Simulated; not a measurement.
# Lattice vibrations of K along high-symmetry lines

K in the cubic space group Im3̄m, with a = 5.225 Å. The plot shows phonons computed with PBEsol from force constants that density-functional perturbation theory gave on 4 × 4 × 4 wavevectors (a plane-wave cutoff of 420 eV and 16 × 16 × 16 k-points).

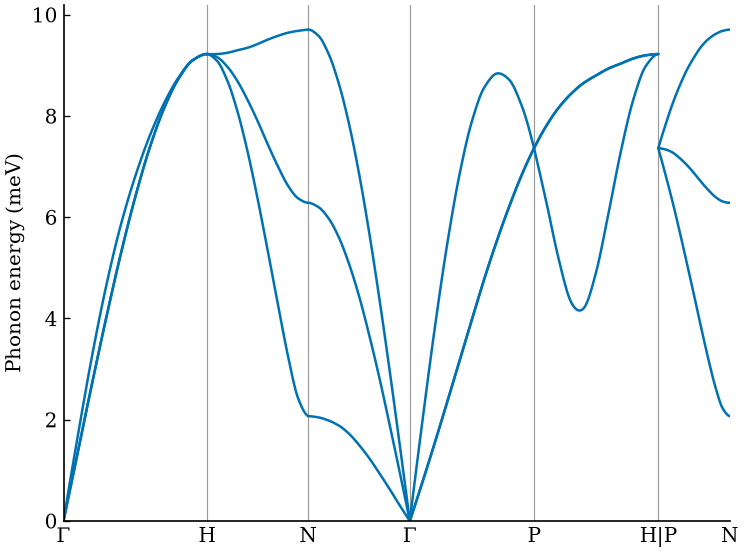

## Exercises

1. What do the slopes of the acoustic branches at Γ tell?
2. Which of the acoustic branches coincide along a line from Γ?
3. What is the highest frequency on the path, in meV and in THz?
4. How many atoms does the primitive cell hold, judging by the number of branches?

## Answers

1. The slopes of the acoustic branches next to Γ give speeds of sound towards H of 1.7 km/s for the two transverse waves and 2.1 km/s for the longitudinal one.
2. Along Γ–P, for example, the two lowest branches coincide: they are the transverse acoustic pair, which reaches 7.4 meV at P.
3. 9.7 meV, which is 2.35 THz.
4. One: there are 3 branches, three for each atom.

Measured cost: 2.7 min on 4 threads of Arm Neoverse V2, shared host (DFPT phonons, PBEsol, K, 1 atom, k-mesh 16×16×16, cutoff 420 eV, q-mesh 4×4×4).
